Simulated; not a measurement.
# Relaxation around a Cu interstitial in CaF₂

A Cu interstitial in CaF₂, a crystal with space group Fm3̄m: charge state +1, in a supercell of 82 atoms. The atoms were relaxed with PBEsol.

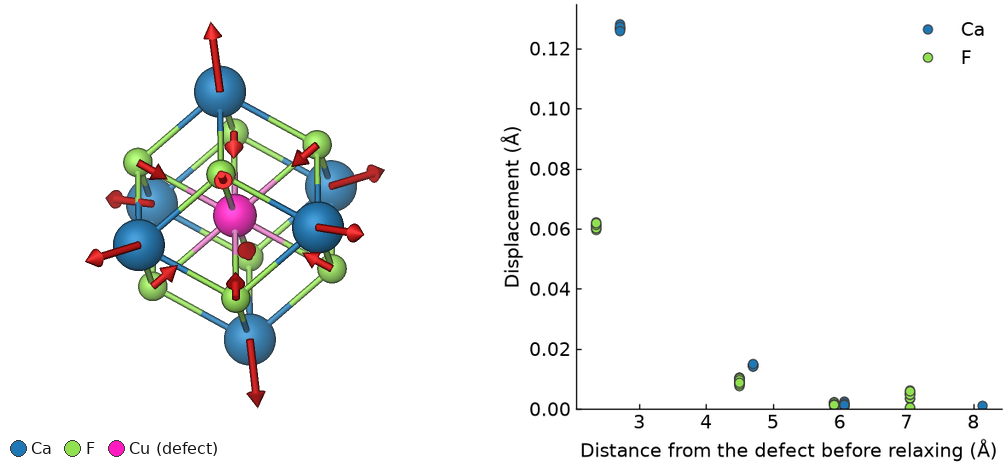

Left: the surroundings of the defect before relaxing, with arrows 12 times as long as the displacements. Right: how far each other atom moves.

The nearest neighbours of the Cu atom are eight F. Their distance from it shrinks from 2.35 to 2.29 Å on average. The largest displacement of another atom is 0.13 Å; beyond 5.7 Å, half the shortest distance between a defect and its periodic image, no atom moves by more than 0.01 Å.

The run (relaxation of atoms, PBEsol, Ca27CuF54, 82 atoms, charge +1, k-mesh 1×1×1, cutoff 420 eV) took 89 s on 4 threads of Arm Neoverse V2, shared host.
